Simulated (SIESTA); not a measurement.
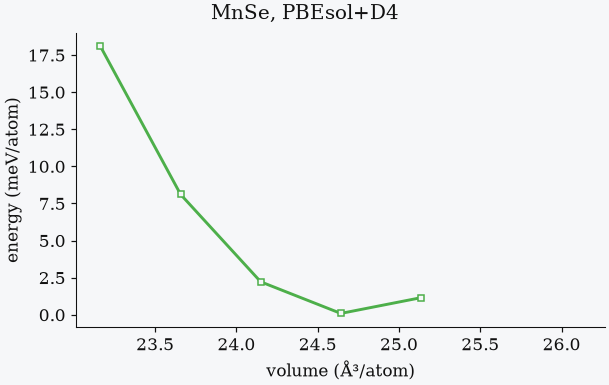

The picture above shows the energy against volume for MnSe, space group F-43m (No. 216).

Cell as given: a = 4.115 Å, b = 4.115 Å, c = 4.115 Å, α = 60.00°, β = 60.00°, γ = 60.00°; 2 atoms.

Method: DFT in numerical atomic orbitals with pseudopotentials, collinear spins; energies at scaled volumes of the given cell, shape and fractions fixed, counted from the fit's minimum, third-order Birch-Murnaghan fit (SIESTA 5.4.2). Level: PBEsol with D4, collinear spin.

```tsv
setting	value
k mesh	8×8×8
occupations	Fermi–Dirac
smearing width	0.05 eV
potentials	PseudoDojo 0.4 standard, converted to PSML
program settings	basis DZP, mesh cutoff 800 Ry
```

The points at volume 25.63 Å³/atom and 26.12 Å³/atom are left out of the plot. What values does the calculation give there?

```csv
volume (Å³/atom),energy (meV/atom)
25.63,5.13
26.12,11.98
```

Keep in mind: short basis over semicore shells.

The PBEsol+D4 equation of state behind this (2 atoms in its input) took 7.7 min (wall time) on one thread of AMD EPYC 7R43 (Zen 3). The host was shared with other jobs.
